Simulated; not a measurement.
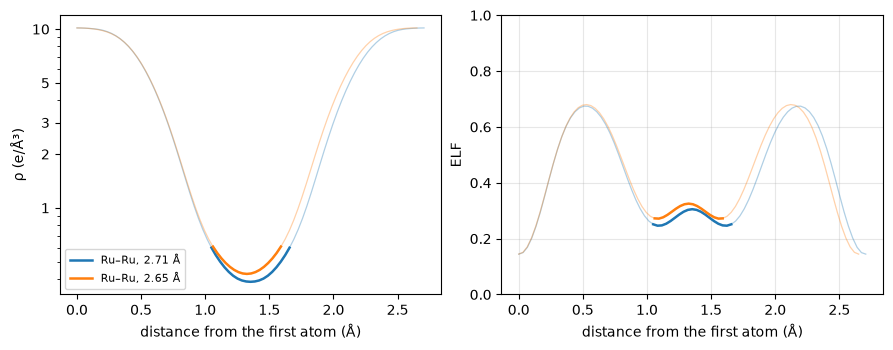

*Ru. Valence electron density and ELF along straight lines between neighbouring atoms. Thin, pale parts lie inside the atomic spheres.*

Space group P6₃/mmc; computed pressure about 5 GPa in this cell; computed without spin polarisation.

Level of theory: DFT PBE, plane waves, PAW.

In a PAW calculation such maps are meaningful between the atoms, not at the nuclei.

Compare the contacts.

Ru–Ru (2.71 Å): ρ is about 0.39 e/Å³ halfway; the ELF is about 0.30 at the midpoint.
Ru–Ru (2.65 Å): the density is about 0.43 e/Å³ at the midpoint; the ELF is about 0.35 at the midpoint.

The run behind this (2 atoms in its input) needed 2.7 s of wall time on one thread of Intel Xeon Platinum 8259CL (Skylake/Cascade Lake). The host was shared, and the program was a development build.
